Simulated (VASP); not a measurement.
# The band structure of Cs₂InAgCl₆

Cs₂InAgCl₆ in the cubic space group Fm3̄m; a = 10.469 Å. The bands below were computed with AM05 in VASP (3 × 3 × 3 k-points). Dots are the computed points. Zero is the top of the valence band.

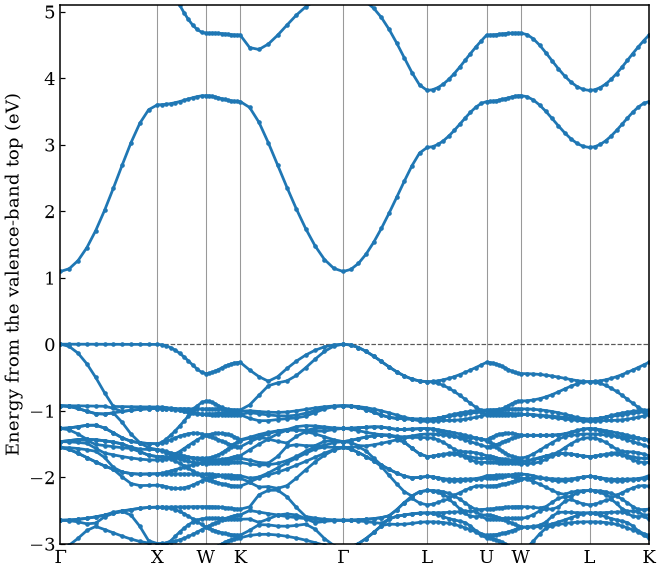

Both band edges lie at Γ on this path. The smallest gap on the path, 1.09 eV, is a vertical one to within 0.01 eV. AM05 as a rule gives too small a gap, so the measured one is probably larger. The run leaves out spin–orbit coupling, which for In splits and shifts bands noticeably.

Run time: 53 s on 8 MPI ranks of AMD EPYC 9R45 (Zen 5), shared host (VASP, SCF and bands, AM05, Cs2InAgCl6, 10 atoms, k-mesh 3×3×3, cutoff 400 eV).
